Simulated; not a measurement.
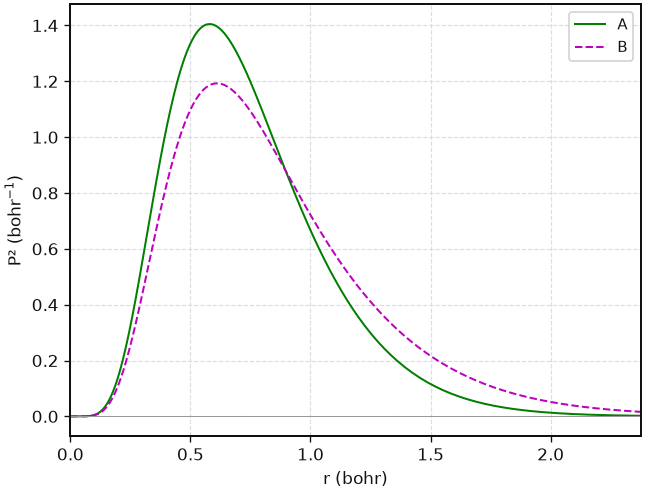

Two charge states of promethium were computed: Pm¹⁰⁺ in [Kr] 4d10 4f1 5s2 5p2 (4f5/2: 1, 5p1/2: 1, 5p3/2: 1); Pm⁵⁺ in [Kr] 4d10 4f3 5s1 5p6 (4f5/2: 3). All numbers are computed, not measured: Dirac Kohn-Sham, PBE, spin-unpolarised, spherical densities, finite nucleus (the in-house radial solver).

The plot shows P² of the 4f5/2 orbital in both runs (large components where relativistic).

> Assign A and B.

A is Pm¹⁰⁺ in [Kr] 4d10 4f1 5s2 5p2 (4f5/2: 1, 5p1/2: 1, 5p3/2: 1) (⟨r⟩ = 0.743 bohr, eigenvalue −170.2 eV); B is Pm⁵⁺ in [Kr] 4d10 4f3 5s1 5p6 (4f5/2: 3) (⟨r⟩ = 0.848 bohr, eigenvalue −67.9 eV). Fewer electrons screen less, so the orbital shrinks.

Run times: of two timed runs behind this, the shorter took 0.1 s of wall time and the longer 0.11 s, on one thread (processor not recorded).
